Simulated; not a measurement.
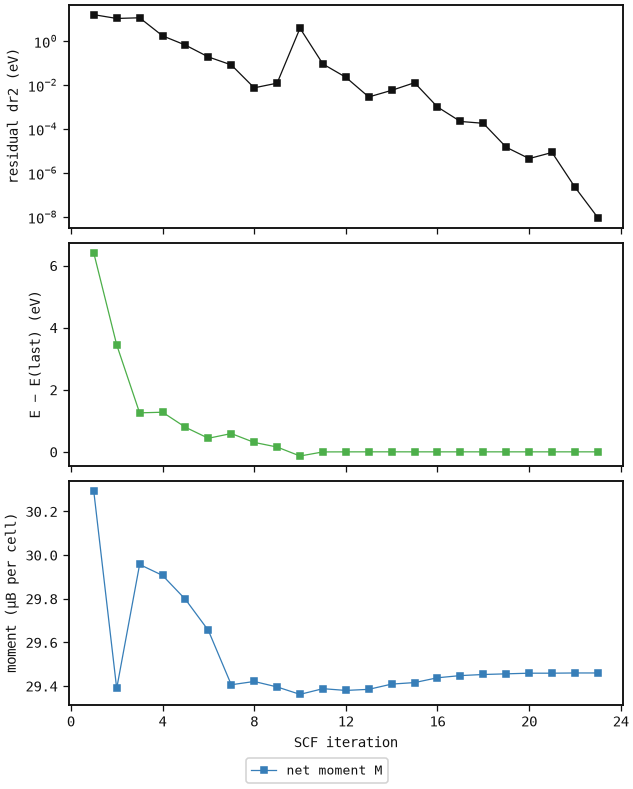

The plot shows the SCF iterations of a calculation: density residual dr2, Harris–Foulkes energy less its last value, magnetic moments. dr2 is the charge part; the magnetisation has a residual of its own.

GdGa₂Co (16 atoms in the cell), run with an electronic-structure code.

```
crystal:
  lattice:
    - [4.0592336084, -3.9317840085, -0.0018308752]
    - [4.0592336084, 3.9317840085, -0.0018308752]
    - [2.0304253661, 0.0, 8.8041091613]
  atoms:
    - { symbol: Gd, position: [0.6798512984, 0.1798512984, 0.2828362232], spin: 7.68 }
    - { symbol: Gd, position: [0.1798512984, 0.6798512984, 0.2828362232], spin: 7.68 }
    - { symbol: Gd, position: [0.8218405029, 0.3218405029, 0.7169648812], spin: 7.68 }
    - { symbol: Gd, position: [0.3218405029, 0.8218405029, 0.7169648812], spin: 7.68 }
    - { symbol: Ga, position: [0.8551220496, 0.8551220496, 0.5828343781] }
    - { symbol: Ga, position: [0.3551220496, 0.3551220496, 0.5828343781] }
    - { symbol: Ga, position: [0.1464861441, 0.1464861441, 0.4169402844] }
    - { symbol: Ga, position: [0.6464861441, 0.6464861441, 0.4169402844] }
    - { symbol: Ga, position: [0.500795111, 0.000795111, 0.9999008] }
    - { symbol: Ga, position: [0.000795111, 0.500795111, 0.9999008] }
    - { symbol: Ga, position: [0.5006923652, 0.5006923652, 0.9999088754] }
    - { symbol: Ga, position: [0.0006923652, 0.0006923652, 0.9999088754] }
    - { symbol: Co, position: [0.787793803, 0.787793803, 0.850589807], spin: 0.24 }
    - { symbol: Co, position: [0.287793803, 0.287793803, 0.850589807], spin: 0.24 }
    - { symbol: Co, position: [0.2135852257, 0.2135852257, 0.1492027508], spin: 0.24 }
    - { symbol: Co, position: [0.7135852257, 0.7135852257, 0.1492027508], spin: 0.24 }
basis:
  ecutwfc: 420
  xc_grid: 2
kpoints:
  mp_grid: { grid: [4, 4, 3], shift: [0.5, 0.5, 0.0] }
hamiltonian:
  xc: pbesol
scf:
  occupations: { method: tetrahedron }
  lower_state_search: "off"
output:
  forces: true
  eigenvalues: true
  stress: true
magnetization:
  spin_polarized: true
```

Run as:
```bash
dft run input.yaml --threads 8 --pin off --max-ram 14336MiB --backend cpu --events-out ev --progress --plain --runs-dir out
```

Was self-consistency reached?

Answer. The run converged; it took 23 iterations. The residual falls unevenly and jumps up by a factor of two or more 3 times on the way down, most sharply at step 10 (by a factor of about 300). The program keeps the magnetisation out of the quasi-Newton mixer until iteration 8 and then restarts the mixer with it.

How do the moments develop?

Answer. The net moment goes from 30.3 to 29.5 μB per cell.

The run behind this (16 atoms in its input) took 40 s (wall time) on 8 threads of Intel Xeon Platinum 8259CL (Skylake/Cascade Lake), with a peak memory of 2.6 GiB. The host was shared, so the time is rough. The program was a development build.
